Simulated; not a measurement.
# AlAsH₂ (triplet): PBE, r2SCAN, PBE0, B3LYP, r2SCAN0, wB97M-V over vertical spin and charge gaps, cc-pVDZ, part 2 of 3

Gaussian basis; cc-pVDZ, all electrons in the functionals. The steps go on from the part before.

**13. PBE0, charge 0, singlet**

File in.yaml:

```yaml
crystal:
  periodic: [false, false, false]
  atoms:
    - {symbol: Al, position_ang: [0.000000, 0.000000, 1.740252]}
    - {symbol: As, position_ang: [0.000000, 0.000000, -0.694906]}
    - {symbol: H, position_ang: [0.000000, 1.375836, 2.534270]}
    - {symbol: H, position_ang: [0.000000, -1.375836, 2.534270]}
basis:
  gaussian: {orbitals: cc-pVDZ}
magnetization: {spin_polarized: true, initial_magnetization: 0}
hamiltonian: {xc: {name: PBE0}}
output: {forces: true, orbitals: {seedname: orbitals}}
```

The run is started by

```bash
dft run in.yaml --threads 1 --pin off --events-out ev --progress --plain --max-ram 3968MiB --backend cpu
```

The log of the run:

```text
Functional definition: PBE0
  name "PBE0"
  cite "Adamo & Barone, J. Chem. Phys. 110, 6158 (1999) doi:10.1063/1.478522"
  cite "Perdew, Burke & Ernzerhof, Phys. Rev. Lett. 77, 3865 (1996) doi:10.1103/PhysRevLett.77.3865"
  parent pbe
  parameter a = 0.25
  parameter kappa = 0.804
  parameter beta = 0.06672455060314922
  exchange = (1 - a)*pbe_x(kappa = kappa, mu = beta*pi^2/3) + a*exact_x
  correlation = pbe_c(beta = beta)
595 factors; integrals over basis functions are off by at most 9.8e-4 eV
mean field evaluation 1: about -67456.7301 eV, gradient 5.9e0 eV
mean field evaluation 2: about -67456.9045 eV, gradient 3.8e0 eV
mean field evaluation 4: about -67457.0824 eV, gradient 2.0e-1 eV
mean field evaluation 8: about -67457.1008 eV, gradient 2.2e-2 eV
mean field evaluation 16: about -67457.1008 eV, gradient 7.8e-5 eV
mean field evaluation 32: about -67457.7543 eV, gradient 4.3e-6 eV
mean field evaluation 64: about -67457.7326 eV, gradient 2.4e-1 eV
mean field -67457.75431855 eV, -2479.0267466987 hartree, gradient 3.1e-6 eV, S^2 0.971548; 8 other end points of the search recorded, 0 dependent functions left out
the calculation of the forces begins
reference -67457.75434469 eV, -2479.0267476593 hartree; 24, 24 occupied and 31, 31 virtual orbitals, 595 factors
Total energy: -67457.75434469 eV, -2479.0267476593 hartree
Atom 0 at     0.000000     0.000000     1.740252 Å, force     0.000000     0.000000    -0.145081 eV/Å
Atom 1 at     0.000000     0.000000    -0.694906 Å, force    -0.000000    -0.000000     0.051049 eV/Å
Atom 2 at     0.000000     1.375836     2.534270 Å, force     0.000000     0.127617     0.047016 eV/Å
Atom 3 at     0.000000    -1.375836     2.534270 Å, force    -0.000000    -0.127617     0.047016 eV/Å
Dipole moment:     0.000000    -0.000000     0.046363 e Å
```

Wall time 8.5 s (1 thread of AMD EPYC 7R13, shared host).

From the report: ⟨S²⟩ of the determinant 0.972 (pure singlet: 0.00). The determinant is far from a pure spin state, so its energy mixes those of several spin states (harmless only where they are near-degenerate, as at dissociation).

From charge 0, triplet: +0.310 eV.

**14. PBE0, charge 0, quintet**

Changes to in.yaml since step 13:

```diff
@@ -9,4 +9,4 @@
   gaussian: {orbitals: cc-pVDZ}
-magnetization: {spin_polarized: true, initial_magnetization: 0}
+magnetization: {spin_polarized: true, initial_magnetization: 4}
 hamiltonian: {xc: {name: PBE0}}
-output: {forces: true, orbitals: {seedname: orbitals}}
+output: {orbitals: {seedname: orbitals}}
```

Launched as before.

The log of the run (excerpt; [...] marks lines left out):

```text
Functional definition: PBE0
  name "PBE0"
  cite "Adamo & Barone, J. Chem. Phys. 110, 6158 (1999) doi:10.1063/1.478522"
  cite "Perdew, Burke & Ernzerhof, Phys. Rev. Lett. 77, 3865 (1996) doi:10.1103/PhysRevLett.77.3865"
  parent pbe
[...]
595 factors; integrals over basis functions are off by at most 9.8e-4 eV
[...]
mean field -67454.34976185 eV, -2478.9016315477 hartree, gradient 4.4e-5 eV, S^2 6.002968; 1 other end points of the search recorded, 0 dependent functions left out
reference -67454.34979179 eV, -2478.9016326478 hartree; 26, 22 occupied and 29, 33 virtual orbitals, 595 factors
Total energy: -67454.34979179 eV, -2478.9016326478 hartree
```

Wall time 2 s (1 thread of AMD EPYC 7R13, shared host).

From the report: ⟨S²⟩ of the determinant 6.003 (pure quintet: 6.00).

From charge 0, triplet: +3.715 eV.

The fields below are evaluated on a grid from the run's orbitals.

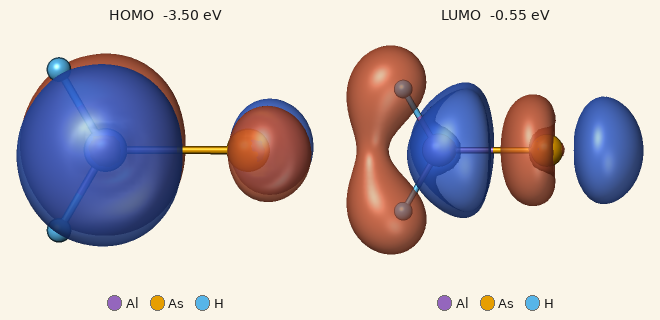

Frontier orbitals at PBE0/cc-pVDZ (alpha spin); each surface holds 70 % of the orbital's density, blue and red mark the sign.

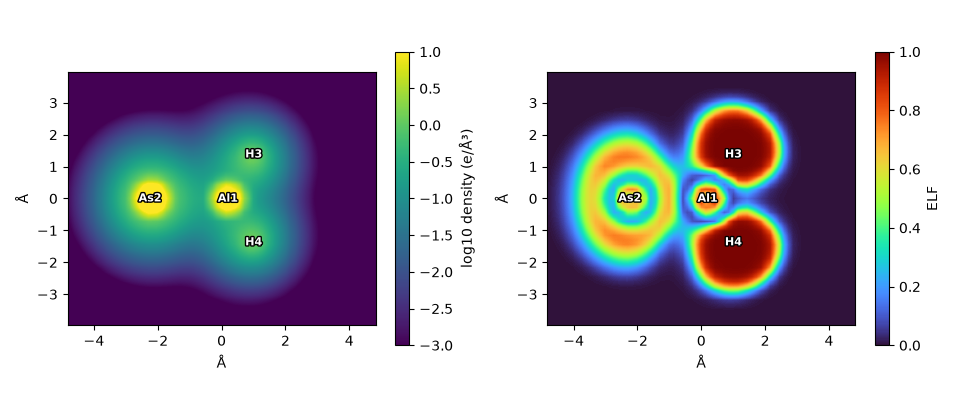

Density (left) and ELF (right) in a plane through or near 4 of the atoms.

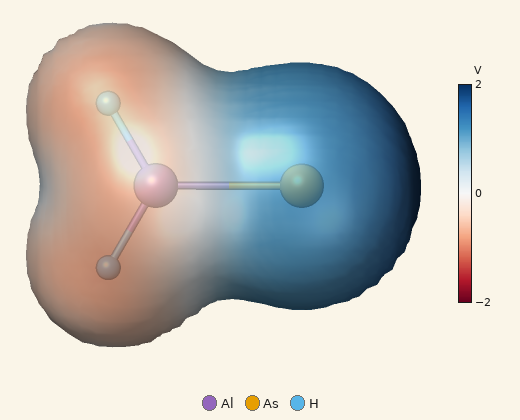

Electrostatic potential on the surface of density 0.002 e/bohr³; red is low, blue high. It runs from -0.81 to 2.00 V.

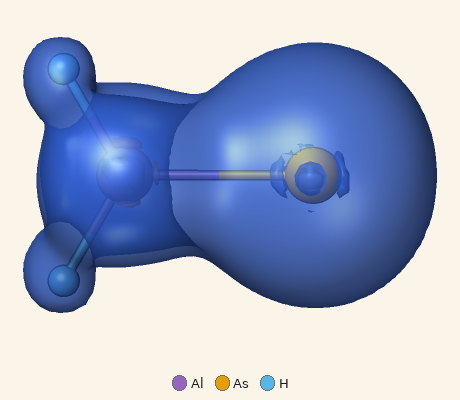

Spin density at ±0.03 e/Å³ (alpha excess blue, beta excess red).

**15. PBE0, charge 1, doublet**

Changes to in.yaml since step 14:

```diff
@@ -9,3 +9,4 @@
   gaussian: {orbitals: cc-pVDZ}
-magnetization: {spin_polarized: true, initial_magnetization: 4}
+total_charge: 1
+magnetization: {spin_polarized: true, initial_magnetization: 1}
 hamiltonian: {xc: {name: PBE0}}
```

Launched as before.

The log of the run (excerpt; [...] marks lines left out):

```text
Functional definition: PBE0
  name "PBE0"
  cite "Adamo & Barone, J. Chem. Phys. 110, 6158 (1999) doi:10.1063/1.478522"
  cite "Perdew, Burke & Ernzerhof, Phys. Rev. Lett. 77, 3865 (1996) doi:10.1103/PhysRevLett.77.3865"
  parent pbe
[...]
595 factors; integrals over basis functions are off by at most 9.8e-4 eV
[...]
mean field -67448.95661887 eV, -2478.7034371986 hartree, gradient 1.6e-5 eV, S^2 1.088082; 8 other end points of the search recorded, 0 dependent functions left out
reference -67448.95664727 eV, -2478.7034382424 hartree; 24, 23 occupied and 31, 32 virtual orbitals, 595 factors
Total energy: -67448.95664727 eV, -2478.7034382424 hartree
```

It took 7.5 s on 1 thread of AMD EPYC 7R13, shared host.

From the report: ⟨S²⟩ of the determinant 1.088 (pure doublet: 0.75).

From charge 0, triplet: +9.108 eV.

**16. PBE0, charge 1, quartet**

Changes to in.yaml since step 15:

```diff
@@ -10,3 +10,3 @@
 total_charge: 1
-magnetization: {spin_polarized: true, initial_magnetization: 1}
+magnetization: {spin_polarized: true, initial_magnetization: 3}
 hamiltonian: {xc: {name: PBE0}}
```

Launched as before.

The log of the run (excerpt; [...] marks lines left out):

```text
Functional definition: PBE0
  name "PBE0"
  cite "Adamo & Barone, J. Chem. Phys. 110, 6158 (1999) doi:10.1063/1.478522"
  cite "Perdew, Burke & Ernzerhof, Phys. Rev. Lett. 77, 3865 (1996) doi:10.1103/PhysRevLett.77.3865"
  parent pbe
[...]
595 factors; integrals over basis functions are off by at most 9.8e-4 eV
[...]
mean field -67448.94076608 eV, -2478.7028546192 hartree, gradient 6.6e-5 eV, S^2 3.753483; 2 other end points of the search recorded, 0 dependent functions left out
reference -67448.94079533 eV, -2478.7028556941 hartree; 25, 22 occupied and 30, 33 virtual orbitals, 595 factors
Total energy: -67448.94079533 eV, -2478.7028556941 hartree
```

Wall time 1.9 s (1 thread of AMD EPYC 7R13, shared host).

From the report: ⟨S²⟩ of the determinant 3.753 (pure quartet: 3.75).

From charge 0, triplet: +9.124 eV.

**17. B3LYP, charge 0, triplet**

Changes to in.yaml since step 16:

```diff
@@ -9,5 +9,3 @@
   gaussian: {orbitals: cc-pVDZ}
-total_charge: 1
-magnetization: {spin_polarized: true, initial_magnetization: 3}
-hamiltonian: {xc: {name: PBE0}}
-output: {orbitals: {seedname: orbitals}}
+magnetization: {spin_polarized: true, initial_magnetization: 2}
+hamiltonian: {xc: {name: B3LYP}}
```

Same command.

The log of the run (excerpt; [...] marks lines left out):

```text
Functional definition: B3LYP
  name "B3LYP"
  cite "Stephens, Devlin, Chabalowski & Frisch, J. Phys. Chem. 98, 11623 (1994) doi:10.1021/j100096a001"
  cite "Becke, Phys. Rev. A 38, 3098 (1988) doi:10.1103/PhysRevA.38.3098"
  cite "Lee, Yang & Parr, Phys. Rev. B 37, 785 (1988) doi:10.1103/PhysRevB.37.785"
  cite "Vosko, Wilk & Nusair, Can. J. Phys. 58, 1200 (1980) doi:10.1139/p80-159"
[...]
595 factors; integrals over basis functions are off by at most 9.8e-4 eV
[...]
mean field -67470.37815506 eV, -2479.4906641336 hartree, gradient 3.2e-5 eV, S^2 2.002925; 1 other end points of the search recorded, 0 dependent functions left out
reference -67470.37837357 eV, -2479.4906721637 hartree; 25, 23 occupied and 30, 32 virtual orbitals, 595 factors
Total energy: -67470.37837357 eV, -2479.4906721637 hartree
```

It took 1.9 s on 1 thread of AMD EPYC 7R13, shared host.

From the report: ⟨S²⟩ of the determinant 2.003 (pure triplet: 2.00).

**18. B3LYP, charge 0, singlet**

Changes to in.yaml since step 17:

```diff
@@ -9,3 +9,3 @@
   gaussian: {orbitals: cc-pVDZ}
-magnetization: {spin_polarized: true, initial_magnetization: 2}
+magnetization: {spin_polarized: true, initial_magnetization: 0}
 hamiltonian: {xc: {name: B3LYP}}
```

Same command.

The log of the run (excerpt; [...] marks lines left out):

```text
Functional definition: B3LYP
  name "B3LYP"
  cite "Stephens, Devlin, Chabalowski & Frisch, J. Phys. Chem. 98, 11623 (1994) doi:10.1021/j100096a001"
  cite "Becke, Phys. Rev. A 38, 3098 (1988) doi:10.1103/PhysRevA.38.3098"
  cite "Lee, Yang & Parr, Phys. Rev. B 37, 785 (1988) doi:10.1103/PhysRevB.37.785"
  cite "Vosko, Wilk & Nusair, Can. J. Phys. 58, 1200 (1980) doi:10.1139/p80-159"
[...]
595 factors; integrals over basis functions are off by at most 9.8e-4 eV
[...]
mean field -67470.14650994 eV, -2479.4821513323 hartree, gradient 8.3e-6 eV, S^2 0.961340; 11 other end points of the search recorded, 0 dependent functions left out
reference -67470.14672777 eV, -2479.4821593375 hartree; 24, 24 occupied and 31, 31 virtual orbitals, 595 factors
Total energy: -67470.14672777 eV, -2479.4821593375 hartree
```

Wall time 11 s (1 thread of AMD EPYC 7R13, shared host).

From the report: ⟨S²⟩ of the determinant 0.961 (pure singlet: 0.00). The determinant is far from a pure spin state, so its energy mixes those of several spin states (harmless only where they are near-degenerate, as at dissociation).

From charge 0, triplet: +0.232 eV.

**19. B3LYP, charge 0, quintet**

Changes to in.yaml since step 18:

```diff
@@ -9,3 +9,3 @@
   gaussian: {orbitals: cc-pVDZ}
-magnetization: {spin_polarized: true, initial_magnetization: 0}
+magnetization: {spin_polarized: true, initial_magnetization: 4}
 hamiltonian: {xc: {name: B3LYP}}
```

Same command.

The log of the run (excerpt; [...] marks lines left out):

```text
Functional definition: B3LYP
  name "B3LYP"
  cite "Stephens, Devlin, Chabalowski & Frisch, J. Phys. Chem. 98, 11623 (1994) doi:10.1021/j100096a001"
  cite "Becke, Phys. Rev. A 38, 3098 (1988) doi:10.1103/PhysRevA.38.3098"
  cite "Lee, Yang & Parr, Phys. Rev. B 37, 785 (1988) doi:10.1103/PhysRevB.37.785"
  cite "Vosko, Wilk & Nusair, Can. J. Phys. 58, 1200 (1980) doi:10.1139/p80-159"
[...]
595 factors; integrals over basis functions are off by at most 9.8e-4 eV
[...]
mean field -67466.48948527 eV, -2479.3477581545 hartree, gradient 4.9e-5 eV, S^2 6.002420; 1 other end points of the search recorded, 0 dependent functions left out
reference -67466.48971361 eV, -2479.3477665461 hartree; 26, 22 occupied and 29, 33 virtual orbitals, 595 factors
Total energy: -67466.48971361 eV, -2479.3477665461 hartree
```

Wall time 2 s (1 thread of AMD EPYC 7R13, shared host).

From the report: ⟨S²⟩ of the determinant 6.002 (pure quintet: 6.00).

From charge 0, triplet: +3.889 eV.

**20. B3LYP, charge 1, doublet**

Changes to in.yaml since step 19:

```diff
@@ -9,3 +9,4 @@
   gaussian: {orbitals: cc-pVDZ}
-magnetization: {spin_polarized: true, initial_magnetization: 4}
+total_charge: 1
+magnetization: {spin_polarized: true, initial_magnetization: 1}
 hamiltonian: {xc: {name: B3LYP}}
```

Same command.

The log of the run (excerpt; [...] marks lines left out):

```text
Functional definition: B3LYP
  name "B3LYP"
  cite "Stephens, Devlin, Chabalowski & Frisch, J. Phys. Chem. 98, 11623 (1994) doi:10.1021/j100096a001"
  cite "Becke, Phys. Rev. A 38, 3098 (1988) doi:10.1103/PhysRevA.38.3098"
  cite "Lee, Yang & Parr, Phys. Rev. B 37, 785 (1988) doi:10.1103/PhysRevB.37.785"
  cite "Vosko, Wilk & Nusair, Can. J. Phys. 58, 1200 (1980) doi:10.1139/p80-159"
[...]
595 factors; integrals over basis functions are off by at most 9.8e-4 eV
[...]
mean field -67461.38143816 eV, -2479.1600408857 hartree, gradient 6.0e-6 eV, S^2 0.982158; 7 other end points of the search recorded, 0 dependent functions left out
reference -67461.38166584 eV, -2479.1600492528 hartree; 24, 23 occupied and 31, 32 virtual orbitals, 595 factors
Total energy: -67461.38166584 eV, -2479.1600492528 hartree
```

Run time: 5.5 s. Hardware: 1 thread of AMD EPYC 7R13, shared host.

From the report: ⟨S²⟩ of the determinant 0.982 (pure doublet: 0.75).

From charge 0, triplet: +8.997 eV.

**21. B3LYP, charge 1, quartet**

Changes to in.yaml since step 20:

```diff
@@ -10,3 +10,3 @@
 total_charge: 1
-magnetization: {spin_polarized: true, initial_magnetization: 1}
+magnetization: {spin_polarized: true, initial_magnetization: 3}
 hamiltonian: {xc: {name: B3LYP}}
```

Same command.

The log of the run (excerpt; [...] marks lines left out):

```text
Functional definition: B3LYP
  name "B3LYP"
  cite "Stephens, Devlin, Chabalowski & Frisch, J. Phys. Chem. 98, 11623 (1994) doi:10.1021/j100096a001"
  cite "Becke, Phys. Rev. A 38, 3098 (1988) doi:10.1103/PhysRevA.38.3098"
  cite "Lee, Yang & Parr, Phys. Rev. B 37, 785 (1988) doi:10.1103/PhysRevB.37.785"
  cite "Vosko, Wilk & Nusair, Can. J. Phys. 58, 1200 (1980) doi:10.1139/p80-159"
[...]
595 factors; integrals over basis functions are off by at most 9.8e-4 eV
[...]
mean field -67461.18968782 eV, -2479.1529941907 hartree, gradient 4.7e-5 eV, S^2 3.753531; 1 other end points of the search recorded, 0 dependent functions left out
reference -67461.18991622 eV, -2479.1530025841 hartree; 25, 22 occupied and 30, 33 virtual orbitals, 595 factors
Total energy: -67461.18991622 eV, -2479.1530025841 hartree
```

It took 2 s on 1 thread of AMD EPYC 7R13, shared host.

From the report: ⟨S²⟩ of the determinant 3.754 (pure quartet: 3.75).

From charge 0, triplet: +9.188 eV.

**22. r2SCAN0, charge 0, triplet**

Changes to in.yaml since step 21:

```diff
@@ -9,4 +9,3 @@
   gaussian: {orbitals: cc-pVDZ}
-total_charge: 1
-magnetization: {spin_polarized: true, initial_magnetization: 3}
-hamiltonian: {xc: {name: B3LYP}}
+magnetization: {spin_polarized: true, initial_magnetization: 2}
+hamiltonian: {xc: {name: r2SCAN0}}
```

Launched as before.

The log of the run (excerpt; [...] marks lines left out):

```text
Functional definition: r2SCAN0
  name "r2SCAN0"
  cite "Bursch, Neugebauer, Ehlert & Grimme, J. Chem. Phys. 156, 134105 (2022) doi:10.1063/5.0086040"
  cite "Furness, Kaplan, Ning, Perdew & Sun, J. Phys. Chem. Lett. 11, 8208 (2020) doi:10.1021/acs.jpclett.0c02405"
  cite "Furness, Kaplan, Ning, Perdew & Sun, J. Phys. Chem. Lett. 11, 9248 (2020) doi:10.1021/acs.jpclett.0c03077"
  parent r2scan
[...]
595 factors; integrals over basis functions are off by at most 9.8e-4 eV
[...]
mean field -67467.18228787 eV, -2479.3732181806 hartree, gradient 4.8e-5 eV, S^2 2.006771; 1 other end points of the search recorded, 0 dependent functions left out
reference -67467.18229853 eV, -2479.3732185723 hartree; 25, 23 occupied and 30, 32 virtual orbitals, 595 factors
Total energy: -67467.18229853 eV, -2479.3732185723 hartree
```

Run time: 3.7 s. Hardware: 1 thread of AMD EPYC 7R13, shared host.

From the report: ⟨S²⟩ of the determinant 2.007 (pure triplet: 2.00).

[end of part 2 of 3]
